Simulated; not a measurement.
# The self-interstitial Ge_i (6-fold void) in ThGeO4 (I4_1/amd) at charge +1, part 2 of 2

Wanted: the geometry of Ge_i (6-fold void) at charge +1 in ThGeO4 (I4_1/amd), and the states that it brings. We take a cell of 48 host atoms with 1 Ge put in.

Plane-wave PAW DFT, PBEsol; relaxation and single points of a defect supercell at fixed charge in a uniform background.

So far: The starting structure; Relaxing the atoms, PBEsol.

## (2) Relaxing the atoms, PBEsol (continued)

Level of this step: plane-wave PAW DFT, PBEsol; relaxation of all atoms of a defect supercell at fixed charge in a uniform background.

Relaxation path:

| step | energy less that of the first step (eV) | largest force component (eV/Å) |
| --- | --- | --- |
| 1 | 0.0000 | 9.3089 |
| 2 | -3.1464 | 4.1288 |
| 3 | -4.4669 | 2.7657 |
| 4 | -5.4054 | 2.4482 |
| 5 | -5.9687 | 1.4284 |
| 6 | -6.3295 | 0.6848 |
| 7 | -6.4510 | 0.6364 |
| 8 | -6.6126 | 0.3905 |
| 9 | -6.6576 | 0.1112 |
| 10 | -6.6536 | 0.2472 |
| 11 | -6.6744 | 0.0508 |
| 12 | -6.6549 | 0.4537 |
| 13 | -6.6768 | 0.0375 |
| 14 | -6.6775 | 0.0279 |
| 15 | -6.6779 | 0.0260 |
| 16 | -6.6781 | 0.0088 |

Relaxation steps 10, 12 were tried and not accepted.

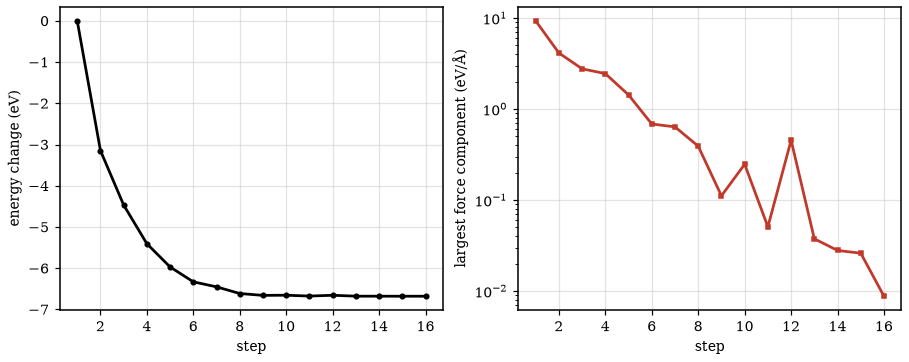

Energy and largest force along the relaxation.

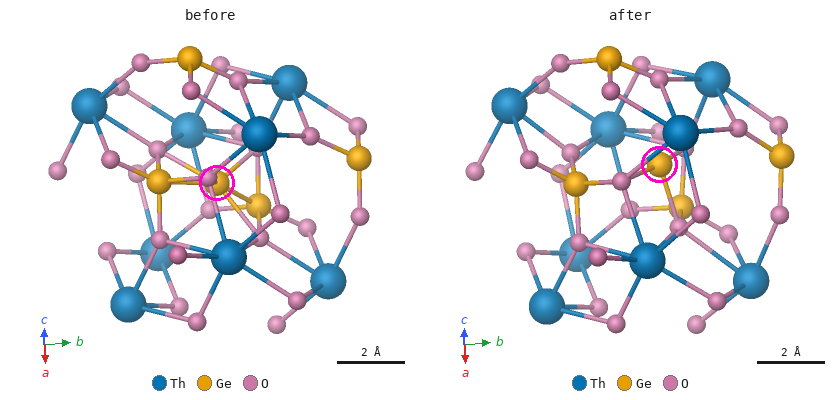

Before and after: the atoms that start within 5 Å of the centre. Ge49, which moves most, is ringed if it is among them.

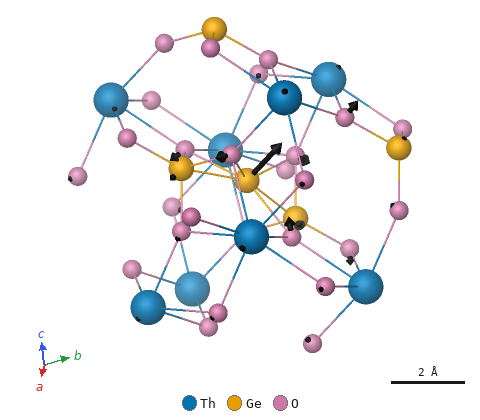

Displacements in the relaxation from the typed sites near the centre, exaggerated, the mean shift taken out; the longest in the cell stands for 1.01 Å.

The atoms that moved most (Å, from the sites as typed, ahead of the random displacement, the mean shift of all atoms taken out):

| atom | dx | dy | dz | length |
| --- | --- | --- | --- | --- |
| Ge49 | 0.986 | 0.035 | 0.218 | 1.010 |
| O27 | -0.051 | -0.342 | 0.051 | 0.350 |
| O36 | -0.095 | 0.332 | 0.031 | 0.347 |
| O20 | 0.325 | -0.011 | 0.023 | 0.326 |
| O41 | 0.182 | -0.029 | -0.264 | 0.322 |
| Ge12 | -0.132 | -0.256 | -0.022 | 0.289 |
| O32 | -0.260 | 0.023 | -0.095 | 0.278 |
| O40 | -0.166 | -0.051 | 0.108 | 0.205 |

The largest force component ends at 0.0088 eV/Å, within the tolerance of 0.02 eV/Å. The energy fell by 6.68 eV, counted from the randomly displaced start.

Neighbours of Ge49 at the end:

| atom | distance (Å) |
| --- | --- |
| O41 | 2.033 |
| O36 | 2.124 |
| O27 | 2.253 |
| Ge13 | 2.604 |
| Ge12 | 2.683 |
| O39 | 2.707 |
| O20 | 2.786 |
| O32 | 2.895 |

## (3) Single point on the relaxed structure

This run also reports how far each state near the gap is spread, and the spin density at the nuclei.

Input file qp1_M1.point/input.yaml:

```yaml
crystal:
  checkpoint: "../qp1_M1.relax.run"
  host: checkpoint
total_charge: 1
basis:
  ecutwfc: 420
  xc_grid: 2
hamiltonian:
  xc: pbesol
kpoints:
  mp_grid: { grid: [1, 1, 1], shift: [0.25, 0.25, 0.25] }
magnetization:
  spin_polarized: true
  initial_magnetization: 1
  spin_locking: { lock_magnetization: hard }
scf:
  occupations: { method: fixed }
  max_iter: 100
output:
  forces: true
  eigenvalues: true
  charged_corrections:
    epsilon: [3.93, 3.93, 4.27]
    static_epsilon: [14.55, 14.55, 13.71]
    defect_position: [0.9065, 0.2185, 0.8435]
  eigenstates: { localisation: true }
  populations: true
  efg: {}
checkpoint:
  read: "../qp1_M1.relax.run"
  write: "../qp1_M1.point.run"
  compress: false
  write_wavefunctions: false
  write_every: 100000
```

Command:

```sh
> dft run input.yaml --threads 4 --pin off --max-ram 7536MiB --backend cpu --events-out ev --progress --plain --runs-dir out
```

Numbers of over 12 decimals in the logs are rounded to 6 here.

What it wrote:

```text
[...]
crystal.checkpoint: the structure is that of <dir>, a `relax` run, at its step 16: its result, under pbesol at a charge of 1 e; 49 atoms read, 0 with a starting moment; crystal.structure_sha256 for this input is
Th: projections on atomic orbitals take those of the free atom [Xe 4f14 5d10] 5f0 6s2 6p6 6d2 7s2, of charge +0.00 (hamiltonian.pseudopotentials.projection_atoms); [...]
Th: output.efg is read without spin–orbit coupling, which moves field gradients at and beside such atoms by some per cent and up to a factor of two; PAW files take it under magnetization.noncollinear and magnetization.spin_orbit
[...]
Crystal: 49 atoms, lattice volume = 684.155 Å³
Basis set: ecut = 420 eV, 13357 PW (Γ), exchange–correlation on 144×144×144 points (8 copies of the dense FFT grid, shifted against one another)
Bands: 256, of which v1, the nominal top of the filled ones, is band 207 counted from 1 (206 counted from 0)
Symmetry: 1 space group operations
[...]
k-points: 1
[...]
Stability of the state it starts from, as read at its close in the collinear treatment: not read negative (Ritz values of 1 − χ₀K, real part plus size of imaginary part, from 1.1 to 2.2, by its mixing steps under no symmetry); [...]
Starting moments: Σ|m| = 1 μB on 49 of 49 sites; this step starts from the density that it was given
[...]
SCF iter   1: F=—  HF=-160737.712834 eV  |F-HF|=—  |Δ(HF+E_count)|=         —  Δρ=1.12e-6 (↑1.05e-6 ↓1.12e-6)  dr2=2.54e-8  dr2_m=3.30e-10  M=1.000 μB ∫|m|=1.065 μB  β_m=0.30  ethr=1.94e-11  ⟨swp⟩=4.0  Hψ=1262  notcnv=0
[...]
SCF iter   2: F=-160737.712834 eV  HF=-160737.712834 eV  |F-HF|=8.64e-9  |Δ(HF+E_count)|=   4.83e-9  Δρ=7.82e-7 (↑7.61e-7 ↓7.82e-7)  dr2=1.42e-8  dr2_m=1.80e-10  M=1.000 μB ∫|m|=1.065 μB  ethr=6.14e-12  ⟨swp⟩=2.0  Hψ=917  notcnv=0
SCF 1 converged in 2 iterations: F = -160737.712834 eV  dr2 = 1.42e-8
[...]
SCF converged after 2 iterations
[...]
Magnetization: 1.0000 μB (207.0000 up, 206.0000 down)
Absolute magnetization: 1.0719 μB (∫|ρ↑−ρ↓|, with the PAW one-centre terms)
[...]
Per-site moments (μB) at R_I (Å): [(0.000190561, 0.955847), (2.002193053695288e-5, 0.944170), (0.00509429, 0.944191), [... 46 left out ...]
Free energy (F): -160737.712834 eV
[...]
Internal energy: -160737.712834 eV  (E = F + TS)
E sigma→0 (E₀):  -160737.712834 eV
Fermi energy:    10.834620 (↑ 10.834620, ↓ 9.061410) eV
[...]
--- Forces (eV/Å), atoms counted from 1 ---
  atom   1  Th    -0.00876837     0.00449006    -0.00279130
  atom   2  Th     0.00213406    -0.00359791     0.00214468
  [... 4 atoms left out ...]
  atom   7  Th    -0.00007953    -0.00082595     0.00029334
  [... 4 atoms left out ...]
  atom  12  Ge     0.00733559    -0.00298028    -0.00657101
  atom  13  Ge    -0.00285294     0.00590688    -0.00315703
  [... 10 atoms left out ...]
  atom  24  O     -0.00032940     0.00493612    -0.00320250
  [... 2 atoms left out ...]
  atom  27  O      0.00062190    -0.00720490     0.00256214
  [... 4 atoms left out ...]
  atom  32  O     -0.00340820     0.00195223    -0.00253043
  [... 3 atoms left out ...]
  atom  36  O      0.00410288    -0.00685954     0.00252087
  [... 4 atoms left out ...]
  atom  41  O      0.00014586     0.00730759     0.00250414
  [... 3 atoms left out ...]
  atom  45  O     -0.00006078    -0.00030427     0.00550016
  [... 3 atoms left out ...]
  atom  49  Ge    -0.00159826     0.00464241     0.00291081
  max |Σ_I F_I| component: 4.10e-5 eV/Å
--- PAW observables at the nuclei: V_zz in 10²¹ V/m², potentials from the cell's mean, atoms counted from 1 ---
  [... 12 lines on atoms farther from the defect left out ...]
  atom   7  Th V_zz =   +10.897034   η = 0.5553   by run symmetry: allowed
            electrostatic potential = -20415.283687 V   contact ρ = 31035294.791272 e/Å³   contact ρ_s (e/Å³): all electrons -0.003885, valence +0.025064
  [... 8 lines on atoms farther from the defect left out ...]
  atom  12  Ge V_zz =   -10.050819   η = 0.6987   by run symmetry: allowed
[...]
atom  13  Ge V_zz =    -7.079378   η = 0.8613   by run symmetry: allowed
[...]
atom  24  O  V_zz =    +9.065123   η = 0.0874   by run symmetry: allowed
[...]
atom  27  O  V_zz =    +7.418294   η = 0.3719   by run symmetry: allowed
[...]
atom  32  O  V_zz =    +8.021546   η = 0.1000   by run symmetry: allowed
[...]
atom  36  O  V_zz =    +5.540710   η = 0.8183   by run symmetry: allowed
[...]
atom  41  O  V_zz =    -8.195139   η = 0.3973   by run symmetry: allowed
[...]
atom  45  O  V_zz =    +8.587137   η = 0.1302   by run symmetry: allowed
[...]
atom  49  Ge V_zz =   -19.991500   η = 0.0566   by run symmetry: allowed
[...]
F Makov-Payne    = n/a  (the rows are of the electrons' constant alone; dft place-levels tells what screens the charge)
[...]
--- Band table (eV) ---
[...]
--- Löwdin populations: 49 sites ---
  site symbol       q [e]    m [muB]
     0     Th     10.7929     0.0005
     1     Th     10.8158    -0.0007
  [... 4 atoms left out ...]
     6     Th     10.8065     0.0084
  [... 4 atoms left out ...]
    11     Ge     12.5273     0.0004
    12     Ge     12.6187     0.0558
  [... 10 atoms left out ...]
    23      O      6.5929     0.0016
  [... 2 atoms left out ...]
    26      O      6.6169     0.0099
  [... 4 atoms left out ...]
    31      O      6.5723     0.1057
  [... 3 atoms left out ...]
    35      O      6.5851     0.0527
  [... 4 atoms left out ...]
    40      O      6.6253     0.0265
  [... 3 atoms left out ...]
    44      O      6.5903     0.0155
  [... 3 atoms left out ...]
    48     Ge     13.4514     0.4856
  spilling = 0.003881 (of n_electrons = 413.000000)
```

It took 21 s on 4 threads of Arm Neoverse V2, shared host; peak memory 2 GiB; 75 s of CPU time.

States next to the filling edge at the first k-point, on the run's own zero (eigenstates.tsv). The participation number counts the atoms that a state is spread over, of 49; bands count from 0.

| spin | band | energy (eV) | occupation | participation | largest share on | share |
| --- | --- | --- | --- | --- | --- | --- |
| down | 200 | 7.779 | 1.00 | 26.1 | O44 | 0.07 |
| down | 201 | 7.836 | 1.00 | 26.0 | O48 | 0.07 |
| down | 202 | 7.865 | 1.00 | 27.8 | O35 | 0.07 |
| down | 203 | 7.971 | 1.00 | 19.0 | O34 | 0.10 |
| down | 204 | 8.049 | 1.00 | 13.3 | O20 | 0.11 |
| down | 205 | 9.061 | 1.00 | 6.9 | Ge49 | 0.25 |
| down | 206 | 11.435 | 0.00 | 6.3 | Ge49 | 0.35 |
| down | 207 | 12.379 | 0.00 | 43.5 | Ge49 | 0.05 |
| down | 208 | 12.735 | 0.00 | 18.2 | Ge49 | 0.16 |
| down | 209 | 12.932 | 0.00 | 26.9 | Th2 | 0.08 |
| down | 210 | 13.074 | 0.00 | 18.8 | Th2 | 0.11 |
| up | 201 | 7.823 | 1.00 | 26.3 | O48 | 0.07 |
| up | 202 | 7.855 | 1.00 | 27.0 | O35 | 0.08 |
| up | 203 | 7.961 | 1.00 | 19.2 | O34 | 0.10 |
| up | 204 | 8.038 | 1.00 | 13.3 | O20 | 0.10 |
| up | 205 | 8.882 | 1.00 | 7.1 | Ge49 | 0.23 |
| up | 206 | 10.835 | 1.00 | 5.6 | Ge49 | 0.37 |
| up | 207 | 12.326 | 0.00 | 37.3 | Ge49 | 0.08 |
| up | 208 | 12.623 | 0.00 | 19.8 | Ge49 | 0.16 |
| up | 209 | 12.859 | 0.00 | 24.6 | Ge49 | 0.07 |
| up | 210 | 13.050 | 0.00 | 19.6 | Th2 | 0.11 |
| up | 211 | 13.089 | 0.00 | 19.0 | Th5 | 0.11 |

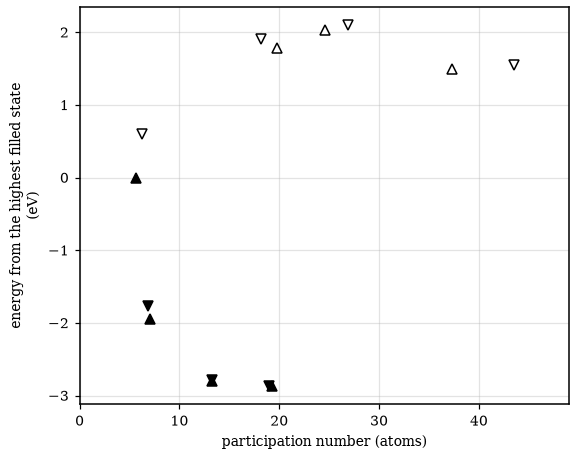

States next to the filling edge at the first k-point: energy against spread. Filled marks are occupied, open marks empty; triangles up and down are the spins.

Under PBEsol at one point at (¼, ¼, ¼), the highest filled state is spin up, spread over 6 of 49 atoms, and the lowest empty one, 0.60 eV above it, is spin down, spread over 6 of 49 atoms.

Valence electrons by atom (Löwdin), nearest atoms first, with the excess over far atoms of the same element, which can also hold differences between inequivalent host sites (the log counts sites from 0):

```csv
atom,distance from the centre (Å),electrons,excess
Ge49,1.02,13.451,0.931
O41,1.82,6.625,0.033
Ge13,2.09,12.619,0.098
O32,2.25,6.572,-0.020
Ge12,2.29,12.527,0.007
O36,2.31,6.585,-0.007
O27,2.33,6.617,0.025
O45,2.63,6.590,-0.002
```

The largest moments in the atoms' spheres: Ge49 0.11, O32 0.09, O20 0.06, O36 0.05, Th8 0.03, O41 0.03 μB.

Contact couplings A = (2/3) μ0 ge μB gN μN ρs / (2S h), for each element's most abundant magnetic isotope:

```csv
atom,isotope,distance from the centre (Å),contact spin density (e/Å³),A (MHz)
O32,17O,2.25,0.887,-79.7
Ge13,73Ge,2.09,1.35,-31.4
O20,17O,3.77,0.222,-20.0
Ge49,73Ge,1.02,-0.826,19.1
O36,17O,2.31,0.145,-13.0
Th4,229Th,4.46,0.529,11.3
O45,17O,2.63,0.0963,-8.7
Th8,229Th,3.84,0.249,5.3
Th5,229Th,4.51,0.144,3.1
O34,17O,5.52,0.0315,-2.8
```

## (4) Results

- charge: +1
- total moment: 1.00 μB, locked in the input
- energy gained in the first finished relaxation of this state as set up: 6.68 eV, from the start as set up
- largest displacement from the places given at the start: 1.01 Å
- neighbours of Ge49: O 2.03, O 2.12, O 2.25, Ge 2.60, Ge 2.68, O 2.71 Å
- highest filled state at the first k-point: spin up, spread over 6 of 49 atoms
- lowest empty state at the first k-point: 0.60 eV above it, spin down, spread over 6 of 49 atoms
- largest contact hyperfine coupling: -80 MHz (17O, O32)

What this shows: At charge +1 the cell relaxes by 6.68 eV from its start (a figure that depends in part on that start) in its first finished relaxation; after the last one (PBEsol) atoms stand up to 1.01 Å from the places given at the start; at the first k-point the highest filled state is spread over 6 of 49 atoms and the lowest empty one lies 0.60 eV above it. The energy fell by 6.678 eV from the randomly displaced start; against the sites as typed, Ge49 ends farthest off, by 1.01 Å, once the mean shift is taken out. Ge49 ends 1.02 Å from where it was put, so the defect's name tells the start alone. Limits: one k-point off the zone centre stands for the whole zone; PBEsol makes the gap too small and tends to spread out bound carriers; spin–orbit coupling, which can matter with heavy atoms, is left out.

[Logs are printed without paths, hosts, clocks, repeated set-up lines and the standing remarks that a program may print on its own settings, such as how far it seeks lower states.]

[Hosts, paths, dates, database ids (printed as entryN), source tags and the programs' standing remarks are cut or masked in the printed files.]

[A defect's name tells the site on which it was built; relaxed atoms can leave that site.]

[For some hosts the program warned that the k-mesh of the response run may be too coarse for force constants and the static dielectric constant; such warnings are not shown here.]
